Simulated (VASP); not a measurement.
NbB₂: geometry relaxation (part 1 of 2)

The run: geometry relaxation of NbB₂ (P6/mmm, 3 atoms in the cell). Method and program: Kohn-Sham DFT of a periodic cell, PBE, VASP PAW PBE potentials, recommended, no spin polarisation (VASP 6.6.1).

The structure derives from a Materials Project entry.

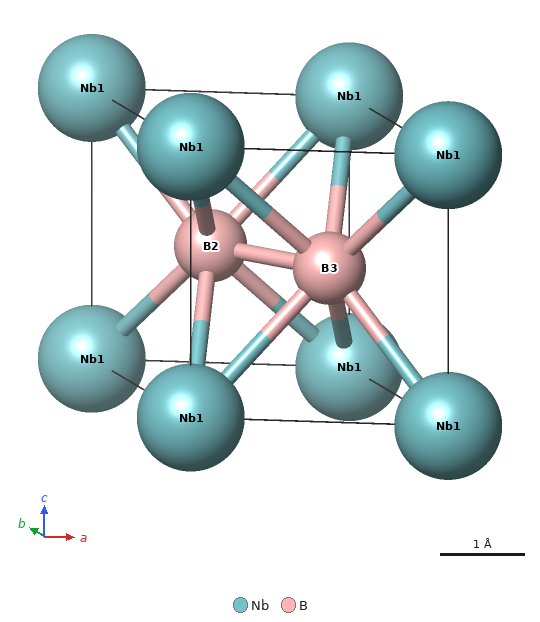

Figure 1. The input geometry (ball-and-stick view of the cell of the calculation, seen slightly off an axis; atoms are numbered from 1 in the order of the input). Near neighbours in the crystal (not all of them lie inside the picture): Nb has 12 B at 2.45 Å; B has 3 B at 1.80 Å and 6 Nb at 2.45 Å.

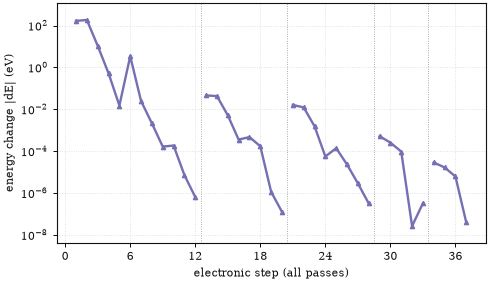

Figure 2. Convergence of the self-consistent field: energy change |dE| against the electronic step. Each stretch between dotted lines is the SCF of one geometry step of a relaxation. The 5 ionic steps take 4 to 12 electronic steps each. The density is held fixed in the first few steps, and dE rises again when its update begins.

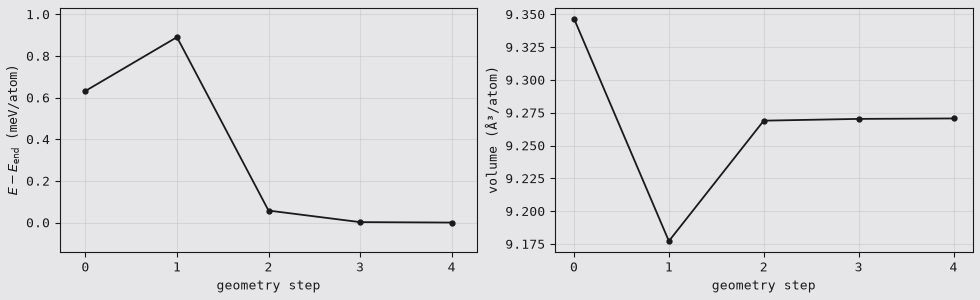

Figure 3. Progress of the relaxation, step by step (steps are counted from 0).

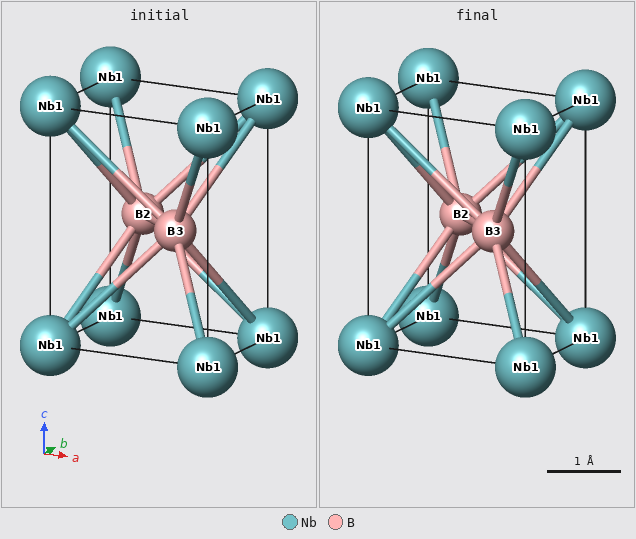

Figure 4. Before (left) and after (right) the relaxation, at one scale (ball-and-stick view of the cell of the calculation, seen slightly off an axis). The energy falls by 0.6 meV per atom in 4 geometry steps. All forces vanish by symmetry, so only the cell relaxes. No atom moves by more than 0.005 Å relative to the cell. The drawn cell changes as follows: a = b 3.111 → 3.107 Å (−0.1 %), c 3.345 → 3.326 Å (−0.6 %); the volume changes by −0.8 %. Among the contacts that change: Nb1–B2 2.454 → 2.446 Å. The space group stays P6/mmm (No. 191). (Atoms are counted from 1 in the order of the input.)

The input that produced these results follows, with the program's output.

### INCAR
```
SYSTEM = NbB2
  PREC = Accurate
  ENCUT = 600
  EDIFF = 1E-6
  ISMEAR = 0
  SIGMA = 0.1
  LREAL = .FALSE.
  LASPH = .TRUE.
  NELM = 80
  ALGO = Normal
  ISIF = 3
  LWAVE = .FALSE.
  LCHARG = .FALSE.
  GGA = PE
  IBRION = 2
  NSW = 100
  EDIFFG = -0.005
```

### KPOINTS
```
regular mesh
0
G
  15 15 12
  0 0 0
```

### POSCAR
```
NbB2
1.0
    3.1110939549      0.0000000000      0.0000000000
   -1.5555469774      2.6942863985      0.0000000000
    0.0000000000      0.0000000000      3.3452063100
Nb B
1 2
Direct
    0.0000000000      0.0000000000      0.0000000000
    0.3333333300      0.6666666700      0.5000000000
    0.6666666700      0.3333333300      0.5000000000
```

Run as:
```bash
cat potpaw_PBE.64/Nb_sv/POTCAR potpaw_PBE.64/B/POTCAR > POTCAR
mpirun -np 1 vasp_std > vasp.out
```

### OSZICAR
```
N       E                     dE             d eps       ncg     rms          rms(c)
DAV:   1     0.166071524017E+03    0.16607E+03   -0.10973E+04  4914   0.161E+03
DAV:   2    -0.179020348523E+02   -0.18397E+03   -0.17951E+03  5544   0.516E+02
DAV:   3    -0.286536898808E+02   -0.10752E+02   -0.10462E+02  7565   0.969E+01
DAV:   4    -0.291770656346E+02   -0.52338E+00   -0.51888E+00  7631   0.211E+01
DAV:   5    -0.291921453432E+02   -0.15080E-01   -0.15064E-01  7746   0.317E+00    0.115E+01
DAV:   6    -0.258009643960E+02    0.33912E+01   -0.16757E+01  8139   0.329E+01    0.281E+00
DAV:   7    -0.258257715821E+02   -0.24807E-01   -0.53015E-01  5896   0.738E+00    0.180E+00
DAV:   8    -0.258278884706E+02   -0.21169E-02   -0.88483E-02  9414   0.261E+00    0.421E-01
DAV:   9    -0.258280524673E+02   -0.16400E-03   -0.32789E-03  7432   0.682E-01    0.124E-01
DAV:  10    -0.258278675937E+02    0.18487E-03   -0.44042E-04  6098   0.198E-01    0.379E-02
DAV:  11    -0.258278747178E+02   -0.71241E-05   -0.37440E-05  7196   0.929E-02    0.238E-02
DAV:  12    -0.258278740787E+02    0.63907E-06   -0.45485E-06  6344   0.256E-02
   1 F= -.25827874E+02 E0= -.25825629E+02  d E =-.258279E+02
       N       E                     dE             d eps       ncg     rms          rms(c)
DAV:   1    -0.258737584485E+02   -0.45884E-01   -0.15266E+00  5689   0.192E+01    0.175E+00
DAV:   2    -0.258312622342E+02    0.42496E-01   -0.16547E-01  6422   0.588E+00    0.544E-01
DAV:   3    -0.258261053235E+02    0.51569E-02   -0.23029E-02  8836   0.151E+00    0.197E-01
DAV:   4    -0.258264592682E+02   -0.35394E-03   -0.31637E-03  8282   0.401E-01    0.114E-01
DAV:   5    -0.258269294099E+02   -0.47014E-03   -0.13494E-03  8602   0.367E-01    0.111E-01
DAV:   6    -0.258270999607E+02   -0.17055E-03   -0.27264E-04  8945   0.146E-01    0.278E-02
DAV:   7    -0.258270988221E+02    0.11386E-05   -0.47347E-05  7326   0.645E-02    0.369E-03
DAV:   8    -0.258270989469E+02   -0.12480E-06   -0.17900E-06  4916   0.177E-02
   2 F= -.25827099E+02 E0= -.25824920E+02  d E =0.775132E-03
       N       E                     dE             d eps       ncg     rms          rms(c)
DAV:   1    -0.258431658249E+02   -0.16067E-01   -0.44802E-01  5714   0.104E+01    0.927E-01
DAV:   2    -0.258309347726E+02    0.12231E-01   -0.51510E-02  6459   0.326E+00    0.296E-01
DAV:   3    -0.258293849599E+02    0.15498E-02   -0.61426E-03  9007   0.787E-01    0.101E-01
DAV:   4    -0.258294403535E+02   -0.55394E-04   -0.97077E-04  8310   0.224E-01    0.607E-02
DAV:   5    -0.258295779966E+02   -0.13764E-03   -0.42388E-04  8575   0.201E-01    0.554E-02
DAV:   6    -0.258296009376E+02   -0.22941E-04   -0.59443E-05  8582   0.715E-02    0.170E-02
DAV:   7    -0.258295980568E+02    0.28808E-05   -0.14620E-05  6873   0.344E-02    0.205E-03
DAV:   8    -0.258295977393E+02    0.31744E-06   -0.51703E-07  3252   0.966E-03
   3 F= -.25829598E+02 E0= -.25827387E+02  d E =-.172366E-02
       N       E                     dE             d eps       ncg     rms          rms(c)
DAV:   1    -0.258301142761E+02   -0.51622E-03   -0.23793E-02  5214   0.182E+00    0.115E-01
DAV:   2    -0.258298597907E+02    0.25449E-03   -0.10933E-03  6194   0.341E-01    0.604E-02
DAV:   3    -0.258297646373E+02    0.95153E-04   -0.33125E-04  6690   0.171E-01    0.961E-03
DAV:   4    -0.258297646636E+02   -0.26308E-07   -0.10990E-05  6122   0.351E-02    0.618E-03
DAV:   5    -0.258297643426E+02    0.32093E-06   -0.73719E-07  3626   0.102E-02
   4 F= -.25829764E+02 E0= -.25827542E+02  d E =-.166603E-03
       N       E                     dE             d eps       ncg     rms          rms(c)
DAV:   1    -0.258297933823E+02   -0.28719E-04   -0.15357E-03  5269   0.463E-01    0.292E-02
DAV:   2    -0.258297767958E+02    0.16586E-04   -0.69763E-05  6222   0.860E-02    0.153E-02
DAV:   3    -0.258297706459E+02    0.61500E-05   -0.21549E-05  6754   0.435E-02    0.248E-03
DAV:   4    -0.258297706069E+02    0.38925E-07   -0.62940E-07  3506   0.896E-03
   5 F= -.25829771E+02 E0= -.25827543E+02  d E =-.172868E-03
```

### Parts of OUTCAR
```
SYSTEM = NbB2
   PREC = Accurate
   ENCUT = 600
   EDIFF = 1E-6
   ISMEAR = 0
   LREAL = .FALSE.
   LASPH = .TRUE.
   NELM = 80
   ISIF = 3
   GGA = PE
   IBRION = 2
   NSW = 100
   EDIFFG = -0.005

 ion  position               nearest neighbor table
   1  0.000  0.000  0.000-   2 2.45   3 2.45   2 2.45   3 2.45   2 2.45   2 2.45   3 2.45   3 2.45
                             3 2.45   3 2.45   2 2.45   2 2.45
   2  0.333  0.667  0.500-   3 1.80   3 1.80   3 1.80   1 2.45   1 2.45   1 2.45   1 2.45   1 2.45
                             1 2.45
   3  0.667  0.333  0.500-   2 1.80   2 1.80   2 1.80   1 2.45   1 2.45   1 2.45   1 2.45   1 2.45
                             1 2.45

  LATTYP: Found a hexagonal cell.
 ALAT       =     3.1110939549
 C/A-ratio  =     1.0752508148

  Lattice vectors:

 A1 = (   3.1110939549,   0.0000000000,   0.0000000000)
 A2 = (  -1.5555469774,   2.6942863985,   0.0000000000)
 A3 = (   0.0000000000,   0.0000000000,   3.3452063100)

Analysis of symmetry for initial positions (statically):
=====================================================================
 Subroutine PRICEL returns:
 Original cell was already a primitive cell.

 Routine SETGRP: Setting up the symmetry group for a
 hexagonal supercell.

 Subroutine GETGRP returns: Found 24 space group operations
 (whereof 24 operations were pure point group operations)
 out of a pool of 24 trial point group operations.

The static configuration has the point symmetry D_6h.

Analysis of symmetry for dynamics (positions and initial velocities):
=====================================================================
 Subroutine PRICEL returns:
 Original cell was already a primitive cell.

 Routine SETGRP: Setting up the symmetry group for a
 hexagonal supercell.

 Subroutine GETGRP returns: Found 24 space group operations
 (whereof 24 operations were pure point group operations)
 out of a pool of 24 trial point group operations.

The dynamic configuration has the point symmetry D_6h.

 Subroutine INISYM returns: Found 24 space group operations
 (whereof 24 operations are pure point group operations),
 and found     1 'primitive' translations

----------------------------------------------------------------------------------------

                                     Primitive cell

  volume of cell :      28.0401

  direct lattice vectors                    reciprocal lattice vectors
     3.111093955  0.000000000  0.000000000     0.321430344  0.185577896  0.000000000
    -1.555546977  2.694286399  0.000000000     0.000000000  0.371155791  0.000000000
     0.000000000  0.000000000  3.345206310     0.000000000  0.000000000  0.298935225

  length of vectors
     3.111093955  3.111093955  3.345206310     0.371155791  0.371155791  0.298935225

  position of ions in fractional coordinates (direct lattice)
     0.000000000  0.000000000  0.000000000
     0.333333330  0.666666670  0.500000000
     0.666666670  0.333333330  0.500000000

  ion indices of the primitive-cell ions
   primitive index   ion index
                 1           1
                 2           2
                 3           3

----------------------------------------------------------------------------------------

 KPOINTS: regular mesh

Automatic generation of k-mesh.
 Grid dimensions read from file:
 generate k-points for:   15   15   12

 Generating k-lattice:

  Cartesian coordinates                     Fractional coordinates (reciprocal lattice)
     0.021428690  0.012371860  0.000000000     0.066666667  0.000000000  0.000000000
     0.000000000  0.024743719  0.000000000     0.000000000  0.066666667  0.000000000
     0.000000000  0.000000000  0.024911269     0.000000000  0.000000000  0.083333333

  Length of vectors
     0.024743719  0.024743719  0.024911269

  Shift w.r.t. Gamma in fractional coordinates (k-lattice)
     0.000000000  0.000000000  0.000000000

 Subroutine IBZKPT returns following result:
 ===========================================

 Found    189 irreducible k-points:

 Following reciprocal coordinates:
            Coordinates               Weight
  0.000000  0.000000  0.000000      1.000000
  0.066667  0.000000  0.000000      6.000000
  0.133333 -0.000000  0.000000      6.000000
  0.200000  0.000000  0.000000      6.000000
  0.266667 -0.000000  0.000000      6.000000
  0.333333  0.000000  0.000000      6.000000
  0.400000  0.000000  0.000000      6.000000
  0.466667  0.000000  0.000000      6.000000
  0.066667  0.066667  0.000000      6.000000
  0.133333  0.066667  0.000000     12.000000
  0.200000  0.066667  0.000000     12.000000
  0.266667  0.066667  0.000000     12.000000
  0.333333  0.066667  0.000000     12.000000
  0.400000  0.066667  0.000000     12.000000
  0.466667  0.066667  0.000000      6.000000
  0.133333  0.133333  0.000000      6.000000
  0.200000  0.133333  0.000000     12.000000
  0.266667  0.133333  0.000000     12.000000
  0.333333  0.133333  0.000000     12.000000
  0.400000  0.133333  0.000000     12.000000
  0.200000  0.200000  0.000000      6.000000
  0.266667  0.200000  0.000000     12.000000
  0.333333  0.200000  0.000000     12.000000
  0.400000  0.200000  0.000000      6.000000
 [... further k-points ...]
   k-points           NKPTS =    189   k-points in BZ     NKDIM =    189   number of bands    NBANDS=     13
   number of dos      NEDOS =    301   number of ions     NIONS =      3
   total plane-waves  NPLWV =  21952
   dimension x,y,z NGX =    28 NGY =   28 NGZ =   28
   dimension x,y,z NGXF=    56 NGYF=   56 NGZF=   56
   ions per type =               1   2
   NGX,Y,Z   is equivalent  to a cutoff of  14.96, 14.96, 13.92 a.u.
   NGXF,Y,Z  is equivalent  to a cutoff of  29.92, 29.92, 27.83 a.u.
 SYSTEM =  NbB2
   PREC   = accura    normal or accurate (medium, high low for compatibility)
   ISTART =      0    job   : 0-new  1-cont  2-samecut
   ICHARG =      2    charge: 1-file 2-atom 10-const
   ISPIN  =      1    spin polarized calculation?
   LNONCOLLINEAR =      F non collinear calculations
   LSORBIT =      F    spin-orbit coupling
   LASPH  =      T    aspherical Exc in radial PAW
   ENCUT  =  600.0 eV  44.10 Ry    6.64 a.u.   6.21  6.21  6.68*2*pi/ulx,y,z
   NELM   =     80;   NELMIN=  2; NELMDL= -5     # of ELM steps
   EDIFF  = 0.1E-05   stopping-criterion for ELM
   LREAL  =      F    real-space projection
   EDIFFG = -.5E-02   stopping-criterion for IOM
   NSW    =    100    number of steps for IOM
   IBRION =      2    ionic relax: 0-MD 1-quasi-New 2-CG
   NFREE  =      1    steps in history (QN), initial steepest desc. (CG)
   ISIF   =      3    stress and relaxation
   ISYM   =      2    0-nonsym 1-usesym 2-fastsym
   POTIM  = 0.5000    time-step for ionic-motion
   TEBEG  =    0.0;   TEEND  =   0.0 temperature during run
   PSTRESS=    0.0 pullay stress
   NELECT =      19.0000    total number of electrons
   NUPDOWN=      -1.0000    fix difference up-down
   EMIN   =  10.00;   EMAX   =-10.00  energy-range for DOS
   EFERMI =   0.00;   METHOD = LEGACY
   ISMEAR =     0;   SIGMA  =   0.10  broadening in eV -4-tet -1-fermi 0-gaus
   EFERMI_NEDOS =   21; number of points for ismear=-14 and -15
   IALGO  =     38    algorithm
   IMIX   =      4    mixing-type and parameters
     AMIX     =   0.40;   BMIX     =  1.00
     AMIX_MAG =   1.60;   BMIX_MAG =  1.00
  volume/ion in A,a.u.               =       9.35        63.07
  Fermi-wavevector in a.u.,A,eV,Ry     =   1.437914  2.717263 28.131342  2.067595
  Thomas-Fermi vector in A             =   2.556938
   LORBIT       =      0    0 simple, 1 ext, 2 COOP (PROOUT), +10 PAW based schemes
   GGA     = PE    functional components
   LHFCALC =     F    Hartree Fock is set to
   AEXX    =    0.0000 exact exchange contribution
   IVDW    =     0    specifies the selected vdW correction
   LEPSILON=     F    determine dielectric tensor
   LRPA    =     F    only Hartree local field effects (RPA)
 conjugate gradient relaxation of ions
 non-spin polarized calculation
 Gauss-broadening in eV      SIGMA  =   0.10
  energy-cutoff  :      600.00
  volume of cell :       28.04
 maximum number of plane-waves:       954
 NGX is ok and might be reduce to    28
   NGX = 13   NGY = 13   NGZ = 13

--------------------------------------- Ionic step        1  -------------------------------------------

 number of electron      19.0000000 magnetization

 Free energy of the ion-electron system (eV)
  ---------------------------------------------------
  ext. energy  EPLUGINS =         0.00000000
  ---------------------------------------------------
  free energy    TOTEN  =       -25.82787408 eV

  energy without entropy =      -25.82338363  energy(sigma->0) =      -25.82562885

------------------------ aborting loop because EDIFF is reached ----------------------------------------
```

The PBE cell relaxation behind this (3 atoms in its input) took 5.7 min of wall time on one MPI rank of Intel Xeon Platinum 8175M (Skylake/Cascade Lake). The host was shared, so the time is rough.
